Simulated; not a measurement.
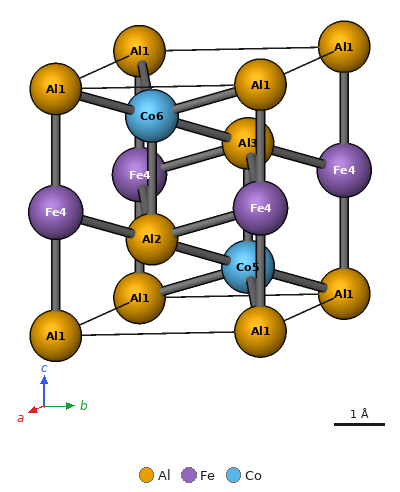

*The structure as given in the input (ball-and-stick view of the cell of the calculation, seen slightly off an axis; atoms are numbered from 1 in the order of the input).*

Near neighbours in the crystal (not all of them lie inside the picture): Al has 6 Co at 2.55 Å and 2 Fe at 2.55 Å; Al has 5 Co at 2.55 to 2.56 Å and 3 Fe at 2.55 Å; Fe has 8 Al at 2.55 Å; Co has 8 Al at 2.55 to 2.56 Å.

Single-point calculation, with input and output: Al3FeCo2 (part 1 of 2)

The run: single-point calculation of Al3FeCo2 (P-3m1, 6 atoms in the cell). Method and program: DFT, revPBE, plane waves, PAW, spin-polarised.

The structure was made by a generator, so it may or may not be a known phase. Figures and captions count atoms from 1; the log counts them from 0 in places.

Input:
```yaml
crystal:
  lattice:
    - [4.1695481018, 0.0, 0.0]
    - [-2.0847740509, 3.6109345785, 0.0]
    - [0.0, 0.0, 5.1034182438]
  atoms:
    - { symbol: Al, position: [0.0, 0.0, 0.0], spin: 0.2 }
    - { symbol: Al, position: [0.6666666667, 0.3333333333, 0.3343755797], spin: 0.2 }
    - { symbol: Al, position: [0.3333333333, 0.6666666667, 0.6656244203], spin: 0.2 }
    - { symbol: Fe, position: [0.0, 0.0, 0.5], spin: 0.2 }
    - { symbol: Co, position: [0.3333333333, 0.6666666667, 0.1657251848], spin: 0.2 }
    - { symbol: Co, position: [0.6666666667, 0.3333333333, 0.8342748152], spin: 0.2 }
kpoints:
  mp_grid: { grid: [8, 8, 5] }
hamiltonian:
  xc: revpbe
scf:
  occupations: { method: gaussian, width: 0.1 }
output:
  forces: true
  eigenvalues: true
  stress: true
magnetization:
  spin_polarized: true
```

Run as:
```bash
dft run input.yaml --threads 1 --pin off --max-ram 2560MiB --backend cpu --events-out ev --progress --plain --runs-dir out
```

What the program printed:
```
Engine: dft, x86_64-unknown-linux-gnu
Pseudopotentials: kind: paw
Pseudopotential: Al, paw, valence charge 3, recommended cutoff 420 eV (normal), Al.paw
Pseudopotential: Fe, paw, valence charge 16, recommended cutoff 420 eV (normal), Fe.paw
Pseudopotential: Co, paw, valence charge 17, recommended cutoff 420 eV (normal), Co.paw
Functional definition: revPBE
  parameter kappa = 1.245
  parameter beta = 0.06672455060314922
  exchange = pbe_x(kappa = kappa, mu = beta*pi^2/3)
  correlation = pbe_c(beta = beta)
Crystal: 6 atoms, lattice volume = 76.837 Å³
Basis set: ecut = 420 eV, 1475 PW (Γ), exchange–correlation on 60×60×72 points (8 copies of the dense FFT grid, shifted against one another)
Bands: 37, of which v1, the nominal top of the filled ones, is band 30 counted from 1 (29 counted from 0)
Symmetry: 12 space group operations
Space group: P-3m1 (ITA 164), of the structure as read, at distance tolerance 4.3e-5 Å
Magnetic group: BNS 164.85 (UNI 1315), of the structure as read, at distance tolerance 4.3e-5 Å
k-points: 40 of 320
Non-local potential: Al, projectors of the file, l = 0: 2, l = 1: 2, l = 2: 1
Non-local potential: Fe, projectors of the file, l = 0: 3, l = 1: 2, l = 2: 3, l = 3: 1
Non-local potential: Co, projectors of the file, l = 0: 3, l = 1: 2, l = 2: 3, l = 3: 1
PAW form: soft (Blöchl's): semilocal exchange-correlation on the pseudo side does not see the compensation charge
PAW frozen core: Al, regenerated for the run's functional, and the local potential with it (the file was generated under x = pbe(κ = 0.804, μ = 0.2195149727645171), c = pbe(β = 0.06672455060314922))
PAW frozen core: Fe, regenerated for the run's functional, and the local potential with it (the file was generated under x = pbe(κ = 0.804, μ = 0.2195149727645171), c = pbe(β = 0.06672455060314922))
PAW frozen core: Co, regenerated for the run's functional, and the local potential with it (the file was generated under x = pbe(κ = 0.804, μ = 0.2195149727645171), c = pbe(β = 0.06672455060314922))
PAW one-centre angular grid: Al, 110 points (default); XC on 64 Gauss nodes
PAW one-centre angular grid: Fe, 590 points (default); XC on 64 Gauss nodes
PAW one-centre angular grid: Co, 590 points (default); XC on 64 Gauss nodes
Initial density: superposition of atomic densities (chi_scale 0.1, normalization cell)
Starting moments: Σ|m| = 1.2 μB on 6 of 6 sites
Initial wavefunctions: pseudopotential atomic-orbital guess
Functional: x = revpbe(κ = 1.245, μ = 0.2195149727645171), c = pbe(β = 0.06672455060314922)
iter 1 solved again at ethr=2.17e-3 eV; its pass at ethr=3.10e-3 eV (dr2=1.28e0 eV) is discarded
SCF iter   1: F=—  HF=-16356.894562 eV  |F-HF|=—  |Δ(HF+E_count)|=         —  Δρ=3.47e-2 (↑3.47e-2 ↓3.13e-2)  dr2=1.29e0  dr2_m=1.17e-1  M=0.617 μB ∫|m|=0.626 μB  β_m=0.30  ethr=2.17e-3  ⟨swp⟩=1.0  Hψ=15065  notcnv=0
Mixer restart at iter 1: flushing history
preconditioner: auto → Kerker (q_TF=auto, 2.611 Å⁻¹)  [metal: Δε(μ)=0.007 eV  Ē_g=5.249 eV  σ=0.100 eV  W_gap=0.04  n_scr=22 (ndim 8)  ℏωp=25.1 eV  f_vac=0.000  D(μ)=5.07/eV (n_scr^D=52)]
spin=Collinear: Kerker preconditioning applied to the charge; magnetization (m = ρ↑ − ρ↓) channel mixes plain (no charge-response kernel on spin).
SCF iter   2: F=—  HF=-16359.555225 eV  |F-HF|=—  |Δ(HF+E_count)|=    2.66e0  Δρ=2.32e-2 (↑2.01e-2 ↓2.32e-2)  dr2=8.27e-1  dr2_m=7.96e-2  M=0.397 μB ∫|m|=0.423 μB  β_m=0.43  ethr=2.17e-3  ⟨swp⟩=2.0  Hψ=3544  notcnv=0
SCF iter   3: F=—  HF=-16362.634086 eV  |F-HF|=—  |Δ(HF+E_count)|=    3.08e0  Δρ=1.90e-2 (↑1.37e-2 ↓1.90e-2)  dr2=7.12e-1  dr2_m=4.89e-2  M=0.310 μB ∫|m|=0.360 μB  β_m=0.63  ethr=1.40e-3  ⟨swp⟩=2.3  Hψ=4189  notcnv=0  defer=78
SCF iter   4: F=—  HF=-16364.782176 eV  |F-HF|=—  |Δ(HF+E_count)|=    2.15e0  Δρ=1.23e-2 (↑8.25e-3 ↓1.23e-2)  dr2=3.55e-1  dr2_m=8.77e-3  M=0.164 μB ∫|m|=0.329 μB  β_m=0.72  ethr=1.21e-3  ⟨swp⟩=2.3  Hψ=5128  notcnv=0  defer=139
SCF iter   5: F=—  HF=-16364.738225 eV  |F-HF|=—  |Δ(HF+E_count)|=   4.40e-2  Δρ=1.04e-2 (↑9.01e-3 ↓1.04e-2)  dr2=1.67e-1  dr2_m=3.39e-3  M=0.126 μB ∫|m|=0.315 μB  β_m=0.60  ethr=6.02e-4  ⟨swp⟩=2.1  Hψ=5133  notcnv=0  defer=141
SCF iter   6: F=—  HF=-16364.730975 eV  |F-HF|=—  |Δ(HF+E_count)|=   7.25e-3  Δρ=6.02e-3 (↑6.02e-3 ↓4.93e-3)  dr2=4.49e-2  dr2_m=2.58e-3  M=0.114 μB ∫|m|=0.296 μB  β_m=0.80  ethr=2.83e-4  ⟨swp⟩=2.1  Hψ=4345  notcnv=0  defer=135
SCF iter   7: F=—  HF=-16364.752464 eV  |F-HF|=—  |Δ(HF+E_count)|=   2.15e-2  Δρ=1.48e-3 (↑1.48e-3 ↓1.23e-3)  dr2=9.95e-4  dr2_m=7.73e-4  M=0.087 μB ∫|m|=0.247 μB  β_m=0.78  ethr=7.61e-5  ⟨swp⟩=2.0  Hψ=4598  notcnv=0  defer=135
SCF iter   8: F=—  HF=-16364.752895 eV  |F-HF|=—  |Δ(HF+E_count)|=   4.31e-4  Δρ=1.28e-3 (↑1.28e-3 ↓7.92e-4)  dr2=1.02e-3  dr2_m=3.63e-4  M=0.086 μB ∫|m|=0.230 μB  β_m=0.89  ethr=1.69e-6  ⟨swp⟩=2.0  Hψ=5561  notcnv=0  defer=135
SCF iter   9: F=—  HF=-16364.752711 eV  |F-HF|=—  |Δ(HF+E_count)|=   1.84e-4  Δρ=7.36e-4 (↑4.79e-4 ↓7.36e-4)  dr2=3.27e-4  dr2_m=1.93e-4  M=0.072 μB ∫|m|=0.183 μB  β_m=0.94  ethr=1.69e-6  ⟨swp⟩=1.5  Hψ=3437  notcnv=0  defer=135
SCF iter  10: F=—  HF=-16364.752892 eV  |F-HF|=—  |Δ(HF+E_count)|=   1.80e-4  Δρ=7.67e-4 (↑3.61e-4 ↓7.67e-4)  dr2=3.96e-4  dr2_m=1.44e-4  M=0.064 μB ∫|m|=0.166 μB  β_m=0.39  ethr=5.55e-7  ⟨swp⟩=2.0  Hψ=3739  notcnv=0  defer=135
SCF iter  11: F=—  HF=-16364.752762 eV  |F-HF|=—  |Δ(HF+E_count)|=   1.30e-4  Δρ=4.73e-4 (↑2.88e-4 ↓4.73e-4)  dr2=1.16e-4  dr2_m=7.32e-5  M=0.052 μB ∫|m|=0.133 μB  β_m=0.44  ethr=5.55e-7  ⟨swp⟩=1.6  Hψ=3489  notcnv=0  defer=135
SCF iter  12: F=—  HF=-16364.752885 eV  |F-HF|=—  |Δ(HF+E_count)|=   1.23e-4  Δρ=2.85e-4 (↑2.76e-4 ↓2.85e-4)  dr2=7.04e-5  dr2_m=2.99e-5  M=0.033 μB ∫|m|=0.084 μB  β_m=0.94  ethr=1.97e-7  ⟨swp⟩=2.0  Hψ=4466  notcnv=0  defer=135
SCF iter  13: F=—  HF=-16364.753047 eV  |F-HF|=—  |Δ(HF+E_count)|=   1.62e-4  Δρ=1.55e-4 (↑1.55e-4 ↓1.51e-4)  dr2=6.57e-5  dr2_m=1.20e-7  M=-0.000 μB ∫|m|=0.001 μB  β_m=0.97  ethr=1.19e-7  ⟨swp⟩=2.1  Hψ=5288  notcnv=0  defer=135
SCF iter  14: F=—  HF=-16364.753053 eV  |F-HF|=—  |Δ(HF+E_count)|=   5.96e-6  Δρ=8.93e-5 (↑8.23e-5 ↓8.93e-5)  dr2=1.44e-5  dr2_m=3.02e-7  M=0.004 μB ∫|m|=0.010 μB  β_m=0.85  ethr=1.11e-7  ⟨swp⟩=2.0  Hψ=4024  notcnv=0  defer=135
SCF iter  15: F=—  HF=-16364.753053 eV  |F-HF|=—  |Δ(HF+E_count)|=   5.32e-8  Δρ=1.71e-5 (↑1.08e-5 ↓1.71e-5)  dr2=2.62e-7  dr2_m=6.89e-8  M=0.001 μB ∫|m|=0.003 μB  β_m=0.92  ethr=2.45e-8  ⟨swp⟩=2.0  Hψ=3999  notcnv=0  defer=135
SCF iter  16: F=—  HF=-16364.753053 eV  |F-HF|=—  |Δ(HF+E_count)|=   8.85e-8  Δρ=7.08e-6 (↑5.02e-6 ↓7.08e-6)  dr2=8.27e-8  dr2_m=3.74e-9  M=-0.000 μB ∫|m|=0.001 μB  β_m=0.96  ethr=4.45e-10  ⟨swp⟩=2.0  Hψ=4750  notcnv=0  defer=135
SCF iter  17: F=—  HF=-16364.753053 eV  |F-HF|=—  |Δ(HF+E_count)|=   1.34e-9  Δρ=5.61e-6 (↑2.91e-6 ↓5.61e-6)  dr2=4.77e-8  dr2_m=1.71e-9  M=-0.000 μB ∫|m|=0.001 μB  β_m=0.98  ethr=1.40e-10  ⟨swp⟩=2.0  Hψ=4273  notcnv=0  defer=135
SCF iter  18: F=—  HF=-16364.753053 eV  |F-HF|=—  |Δ(HF+E_count)|=  8.73e-11  Δρ=1.16e-6 (↑1.16e-6 ↓8.81e-7)  dr2=3.95e-10  dr2_m=6.88e-10  M=-0.000 μB ∫|m|=0.000 μB  β_m=0.99  ethr=8.08e-11  ⟨swp⟩=2.0  Hψ=3568  notcnv=0  defer=135
SCF iter  19: F=—  HF=-16364.753053 eV  |F-HF|=—  |Δ(HF+E_count)|=  4.04e-10  Δρ=2.77e-7 (↑2.04e-7 ↓2.77e-7)  dr2=1.32e-10  dr2_m=1.27e-12  M=0.000 μB ∫|m|=0.000 μB  β_m=0.92  ethr=1.00e-12  ⟨swp⟩=2.7  Hψ=5563  notcnv=0  defer=135
SCF iter  20: F=-16364.753053 eV  HF=-16364.753053 eV  |F-HF|=5.28e-11  |Δ(HF+E_count)|=  3.64e-12  Δρ=1.32e-7 (↑9.74e-8 ↓1.32e-7)  dr2=4.21e-11  dr2_m=5.24e-13  M=0.000 μB ∫|m|=0.000 μB  ethr=1.00e-12  ⟨swp⟩=6.5  Hψ=8618  notcnv=0
SCF 1 converged in 20 iterations: F = -16364.753053 eV  dr2 = 4.21e-11
  greatest PAW one-centre occupation: 1.000 electrons in one spin orbital (limit 2), on the Co atom at site 5 (counted from 0), in its partial waves of l = 1
Starting moments: Σ|m| = 10.6 μB on 6 of 6 sites
```

Cost: the run behind this (6 atoms in its input) took 31 s of wall time on one thread of Intel Xeon 6975P-C (Granite Rapids), with a peak memory of 0.57 GiB. The host was shared with other jobs. The program was a development build.
